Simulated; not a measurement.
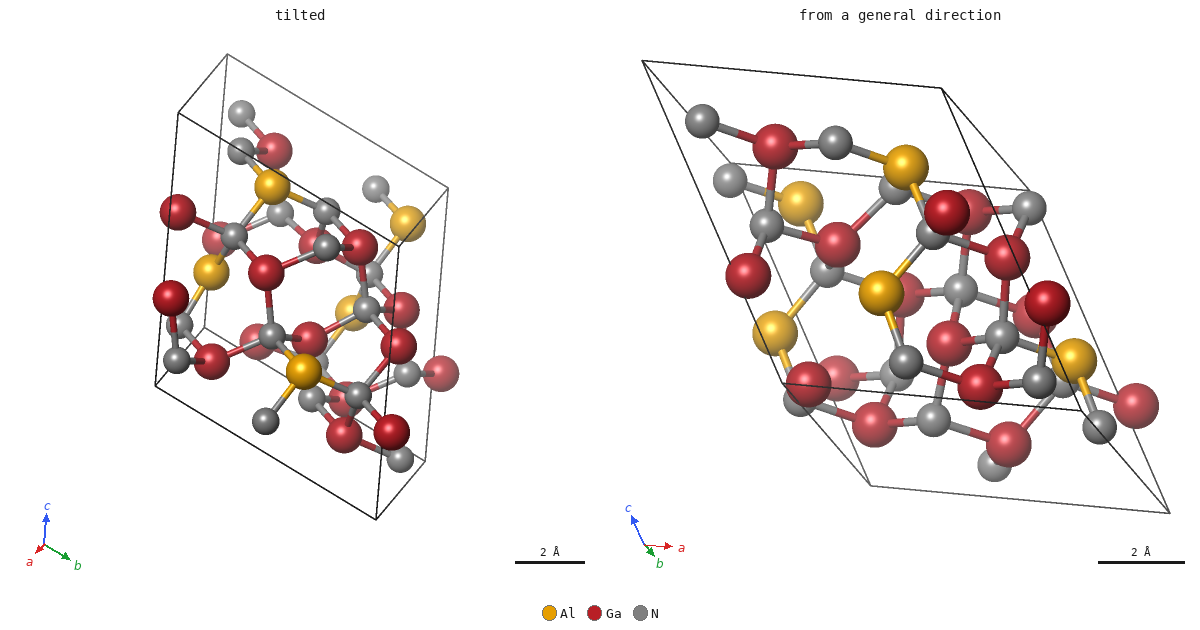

We look at a ball-and-stick model of the crystal slightly off an axis and from a general direction. The wireframe shows the supercell. The host is AlGa3N4, in a cell of 32 sites, and the cell carries a charge of +2.

**Which defect is modelled here, and what are its neighbours?**

A nitrogen vacancy. Around the empty site lie three Ga and one Al at about 2.1 to 2.2 Å.

Setup: DFT PBE, scalar-relativistic, plane waves, PAW; 420 eV cutoff, a 2×2×2 k-point grid, Gaussian smearing of 0.01 eV, collinear spins.

**Does the defective cell carry a moment?**

Yes, 1.0 μB in the cell.

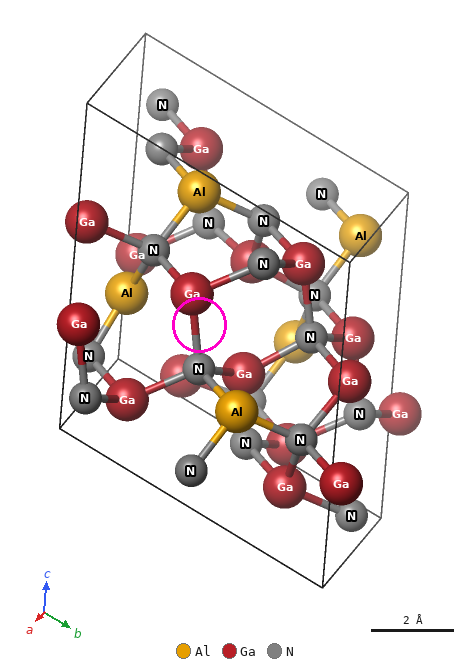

The same cell with a ring at the defect's site.

The atoms were relaxed in the host's cell with DFT PBE, scalar-relativistic, plane waves, PAW.

Timing: the PBE relaxation behind this (31 atoms in its input) took 9.4 s of wall time on 4 threads of AMD EPYC 9R45 (Zen 5), with a peak memory of 1.5 GiB. The machine was shared with other jobs. The program was a development build.
